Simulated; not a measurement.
**Single-point calculation of SnSb**

The run: single-point calculation of SnSb (R-3m, 2 atoms in the cell). Method and program: DFT PBE, scalar-relativistic, plane waves, PAW, no spin polarisation.

The structure derives from an entry of the Crystallography Open Database. It belongs to a series of runs on one base structure; here: the base's level on the hybrids' mesh. Figures and captions count atoms from 1; the log counts them from 0 in places.

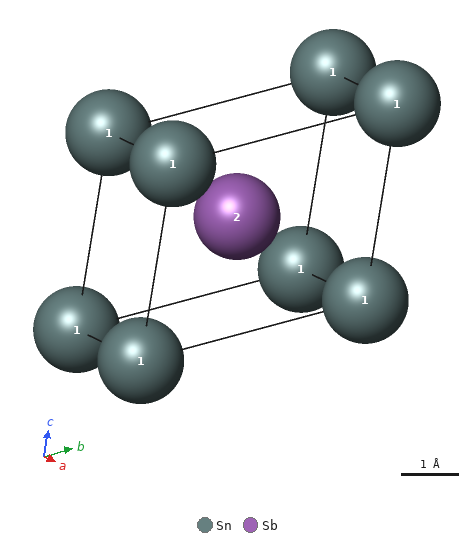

*The input geometry (spheres-only view of the reduced cell, seen slightly off an axis; atoms are numbered from 1 in the order of the input). An atom can appear more than once, as a periodic image.*

The input
```yaml
crystal:
  lattice:
    - [2.1534136937, 1.2432739757, 3.573747192]
    - [-2.1534136937, 1.2432739757, 3.573747192]
    - [0.0, -2.4865479514, 3.573747192]
  atoms:
    - { symbol: Sn, position: [0.0, 0.0, 0.0] }
    - { symbol: Sb, position: [0.5, 0.5, 0.5] }
basis:
  ecutwfc: 420
  ecutrho_ratio: 4
kpoints:
  mp_grid: { grid: [6, 6, 6] }
hamiltonian:
  xc: pbe
scf:
  occupations: { method: gaussian, width: 0.05 }
output:
  forces: true
  stress: true
  eigenvalues: true
  populations: true
  write_density: true
  write_potential: true
  elf: true
  volumetric_format: npy
```

Hardware: 4 threads of Arm Neoverse V2, 24 GiB of memory available, shared host.

Launch command:
```bash
dft run input.yaml --threads 4 --pin off --max-ram 8192MiB --backend cpu --events-out ev --progress --plain --runs-dir out
```

The program's output
```
Engine: dft, aarch64-unknown-linux-gnu
Pseudopotentials: kind: paw
Pseudopotential: Sn, paw, valence charge 14, recommended cutoff 420 eV (normal), Sn.paw
Pseudopotential: Sb, paw, valence charge 15, recommended cutoff 420 eV (normal), Sb.paw
Functional definition: PBE
  parameter kappa = 0.804
  parameter beta = 0.06672455060314922
  exchange = pbe_x(kappa = kappa, mu = beta*pi^2/3)
  correlation = pbe_c(beta = beta)
Crystal: 2 atoms, lattice volume = 57.408 Å³
Basis set: ecut = 420 eV, 1115 PW (Γ), exchange–correlation on 60×60×60 points (8 copies of the dense FFT grid, shifted against one another)
Bands: 19, of which v1, the nominal top of the filled ones, is band 15 counted from 1 (14 counted from 0)
Symmetry: 12 space group operations
Space group: R-3m (ITA 166), of the structure as read, at distance tolerance 3.9e-5 Å
k-points: 32 of 216
Non-local potential: Sn, projectors of the file, l = 0: 2, l = 1: 2, l = 2: 2, l = 3: 2
Non-local potential: Sb, projectors of the file, l = 0: 2, l = 1: 2, l = 2: 2, l = 3: 2
PAW form: soft (Blöchl's): semilocal exchange-correlation on the pseudo side does not see the compensation charge
PAW one-centre angular grid: Sn, 590 points (default); XC on 64 Gauss nodes
PAW one-centre angular grid: Sb, 590 points (default); XC on 64 Gauss nodes
Initial density: superposition of atomic densities (neutral atoms: chi_scale 0, normalization atom), corrected by the library's trained network
Initial wavefunctions: pseudopotential atomic-orbital guess
Functional: x = pbe(κ = 0.804, μ = 0.2195149727645171), c = pbe(β = 0.06672455060314922)
SCF iter   1: F=—  HF=-12508.685043 eV  |F-HF|=—  |Δ(HF+E_count)|=         —  Δρ=1.20e-3  dr2=1.03e-3  ethr=1.77e-3  ⟨swp⟩=6.5  Hψ=3227  notcnv=0
preconditioner: auto → Kerker (q_TF=auto, 2.435 Å⁻¹)  [metal: Δε(μ)=0.007 eV  Ē_g=17.662 eV  σ=0.050 eV  W_gap=0.08  n_scr=14 (ndim 8)  ℏωp=21.4 eV  f_vac=0.000  D(μ)=1.90/eV (n_scr^D=14)]
SCF iter   2: F=—  HF=-12508.683790 eV  |F-HF|=—  |Δ(HF+E_count)|=   1.25e-3  Δρ=7.32e-4  dr2=5.70e-4  ethr=3.56e-6  ⟨swp⟩=2.2  Hψ=1339  notcnv=0
SCF iter   3: F=—  HF=-12508.683685 eV  |F-HF|=—  |Δ(HF+E_count)|=   1.05e-4  Δρ=3.30e-4  dr2=6.59e-5  ethr=1.97e-6  ⟨swp⟩=2.2  Hψ=1051  notcnv=0
SCF iter   4: F=—  HF=-12508.683674 eV  |F-HF|=—  |Δ(HF+E_count)|=   1.10e-5  Δρ=1.73e-4  dr2=1.05e-5  ethr=2.27e-7  ⟨swp⟩=2.0  Hψ=722  notcnv=0
SCF iter   5: F=—  HF=-12508.683667 eV  |F-HF|=—  |Δ(HF+E_count)|=   6.36e-6  Δρ=2.73e-5  dr2=6.61e-7  ethr=3.61e-8  ⟨swp⟩=2.0  Hψ=1052  notcnv=0
SCF iter   6: F=—  HF=-12508.683668 eV  |F-HF|=—  |Δ(HF+E_count)|=   3.75e-7  Δρ=1.82e-5  dr2=1.33e-7  ethr=2.28e-9  ⟨swp⟩=2.0  Hψ=1032  notcnv=0
SCF iter   7: F=-12508.683668 eV  HF=-12508.683668 eV  |F-HF|=2.82e-8  |Δ(HF+E_count)|=   2.07e-8  Δρ=8.53e-6  dr2=2.83e-8  ethr=3.45e-10  ⟨swp⟩=9.7  Hψ=3751  notcnv=0
SCF 1 converged in 7 iterations: F = -12508.683668 eV  dr2 = 2.83e-8
  greatest PAW one-centre occupation: 0.996 electrons in one spin orbital (limit 2), on the Sb atom at site 1 (counted from 0), in its partial waves of l = 2
```

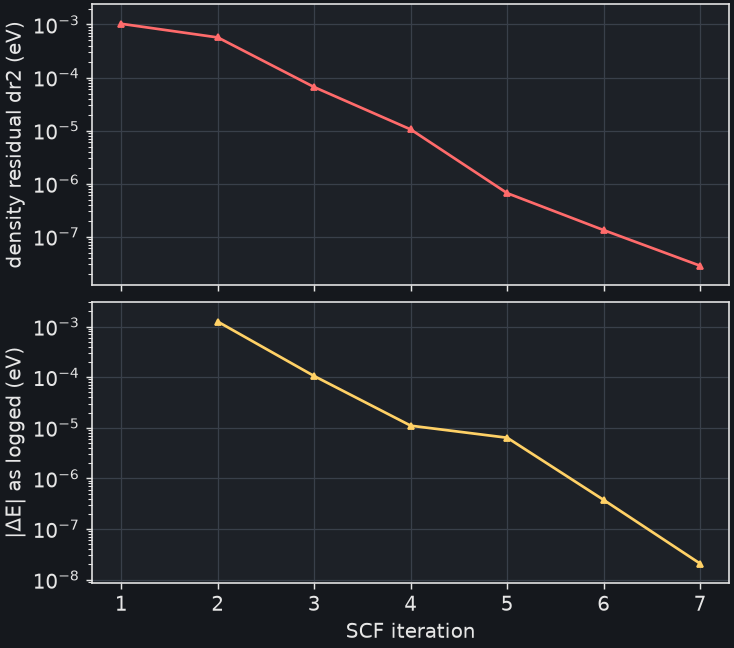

*Convergence of the self-consistent field: density residual dr2 and size of the energy change against the SCF iteration.*

The residual falls at every step.

```
SCF converged after 7 iterations
Free energy (F): -12508.683668 eV
Harris-Foulkes:  -12508.683668 eV  (|F-HF|=2.82e-8)
Internal energy: -12508.681281 eV  (E = F + TS)
E sigma→0 (E₀):  -12508.682474 eV
Entropy (-TS):   -0.002387 eV (-1.194 meV/atom)
Fermi energy:    9.957270 eV
--- Per-component energies (eV) ---
  E_band       = -252.175721
  E_kinetic    = 393.668873
  E_local      = -2450.379394  (includes V_loc(G=0)·N_el)
  E_nonlocal   = 330.226289
  E_hartree    = 1258.524398
  E_xc         = -521.064699
  E_vxc        = -192.406721  (∫ρ·V_xc dr)
  E_paw        = -8712.028871  (= ΣΔE_a)
  E_vpaw       = -850.343952  (= ΣTr[D̂ρ^β])
  E_aug_tail   = -0.000002  (compensation charges beyond the density's cutoff)
  E_ewald      = -2807.627876
  E_smearing   = -0.002387  (= −TS)
  E_closure    = 0.000000  (closes the sum)
  Σ components = -12508.683668   (vs F -12508.683668, Δ=0.00e0)
--- Forces (eV/Å), atoms counted from 1 ---
  atom   1  Sn     0.00000000    -0.00000000     0.00000000
  atom   2  Sb     0.00000000     0.00000000     0.00000000
  max |Σ_I F_I| component: 2.31e-29 eV/Å
--- Stress (GPa, compression-positive) ---
        1.725685       0.000000       0.000000
       -0.000000       1.725685       0.000000
        0.000000       0.000000       1.523807
  P = ⅓ Tr σ = 1.6584 GPa (16.584 kbar)
--- Band table (eV; the first three rows and the last of 32) ---
  k-point 0: bands = ["-18.7080", "-18.7080", "-18.6968", "-18.6968", "-18.6955", "-11.2959", "-11.2959", "-11.2863", "-11.2863", "-11.2854", "-1.6250", "7.7394", "9.1990", "9.3934", "9.3934", "14.6877", "14.6877", "14.7510", "15.4142"]
  k-point 1: bands = ["-18.7074", "-18.7072", "-18.6964", "-18.6961", "-18.6947", "-11.2992", "-11.2986", "-11.2861", "-11.2846", "-11.2834", "-1.3104", "5.9586", "9.2776", "9.4312", "10.4476", "13.4585", "13.4655", "13.7352", "15.5057"]
  k-point 2: bands = ["-18.7064", "-18.7059", "-18.6956", "-18.6942", "-18.6928", "-11.3063", "-11.3050", "-11.2858", "-11.2801", "-11.2790", "-0.4000", "3.5941", "9.5351", "9.6460", "11.0439", "11.8262", "11.8664", "12.4364", "17.0180"]
  k-point 31: bands = ["-18.7060", "-18.7060", "-18.6938", "-18.6932", "-18.6932", "-11.3094", "-11.3094", "-11.2842", "-11.2781", "-11.2781", "0.5302", "2.0052", "10.0095", "10.0095", "11.1248", "11.1248", "11.5044", "11.8689", "19.4563"]
--- Löwdin populations: 2 sites ---
  site symbol       q [e]
     0     Sn     13.9858
     1     Sb     14.9546
  spilling = 0.002053 (of n_electrons = 29.000000)
```

File populations.tsv
```
# site	symbol	l	j	q
# orbitals = lowdin
# n_electrons = 29.000000
# spilling = 0.002053
0	Sn	0_5S	-	1.640787
0	Sn	1_5P	-	2.349662
0	Sn	2_4D	-	9.995361
1	Sb	0_5S	-	1.674724
1	Sb	1_5P	-	3.283674
1	Sb	2_4D	-	9.996245
```

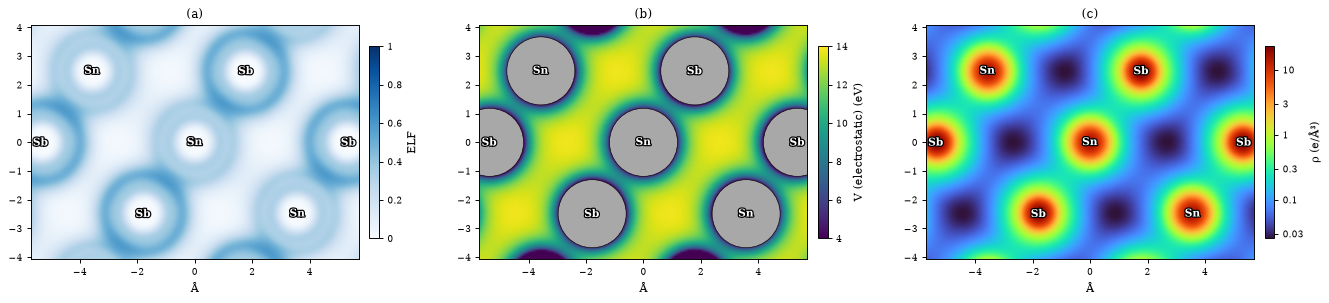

*(a) electron localisation function; (b) electrostatic potential (local pseudopotential plus Hartree) felt by an electron; (c) valence charge density (pseudo) on the (110) plane of the conventional cell. Grey discs, where drawn, cover atomic cores.*

Atoms in the plane: Sn and Sb. Away from the nuclei the density in this plane falls to 0.03 e/Å³ at its lowest. Outside the cores the potential energy rises away from the atoms and is highest about 2.6 Å from the nearest atoms; outside the discs it spans about 10 eV, and its zero is arbitrary. Core electrons are frozen (PAW), so the fields are smoothed inside the atomic spheres.

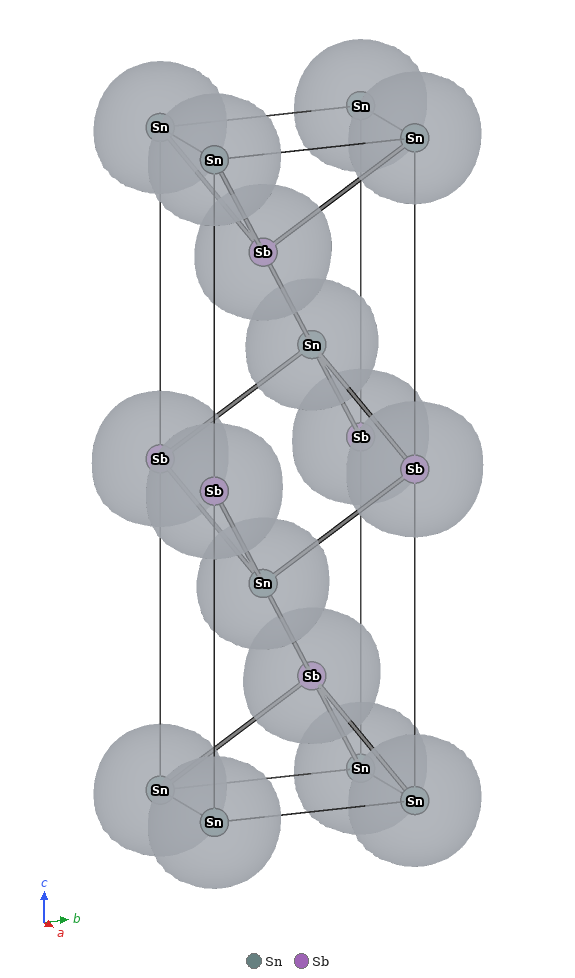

*Isosurface of the valence electron density at 0.4 e/Å³ (grey), seen slightly off an axis. Sticks mark near contacts. The outline is the cell set on symmetry axes.*

At this value the density breaks into separate islands; it holds about 75 % of the electrons treated as valence (semicore included). It is pinched off along the Sn–Sb (3.06 Å) contacts. On the grid the lowest density along these lines, outside the cores, is 0.25 e/Å³ (Sn–Sb, 3.06 Å).

Key numbers

| quantity | value |
| --- | --- |
| outcome | converged |
| space group (tolerance 0.01 Å) | R-3m (166) |
| electrons treated | 29 |
| free energy | −12508.6837 eV |
| Fermi energy | 9.957 eV |
| gap on the k-point mesh | none (metallic) |
| pressure | 1.66 GPa |
| largest force (length of the vector) | under 0.001 eV/Å |
| wall time | 0.83 s (CPU time 2.7 s) |
| peak memory | 0.36 GiB |
